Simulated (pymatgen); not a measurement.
# Simulated X-ray powder pattern of Ca₃Ru₂O₇

Ca₃Ru₂O₇ (space group Cmc2₁, No. 36), a = 19.520 Å, b = 5.377 Å and c = 5.556 Å (computed by DFT). This is a computed pattern, not a measured one: kinematic X-ray intensities for X-rays of 0.7749 Å from 1° to 20°, with the atoms at rest and neutral spherical atoms. Lines under 1 % of the strongest are left out.

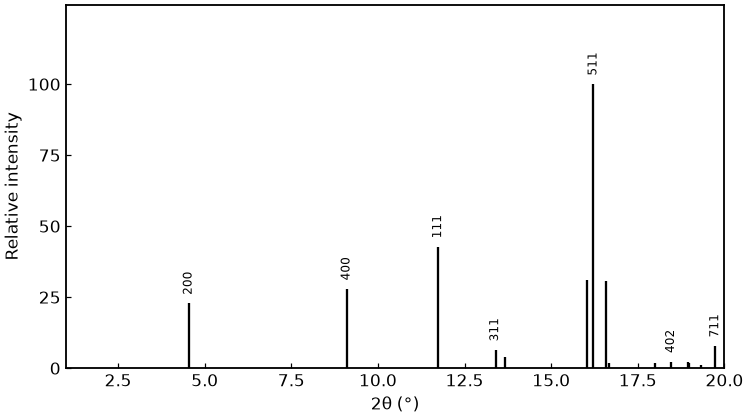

(511) dominates at 2θ = 16.22° (d = 2.746 Å). The next strongest, (111) at 11.73°, reaches 43 % of it. Towards low angles the pattern ends with (200) at 4.55°, from planes 9.760 Å apart. Six lines reach a fifth of the strongest: (200), (400), (111), (002), (511) and (020). h + k is even for every line, because the cell is C-centred.

Measured cost: 1.2 s on 1 thread of Arm Neoverse V2, shared host (pymatgen, X-ray powder pattern, Ca3Ru2O7).
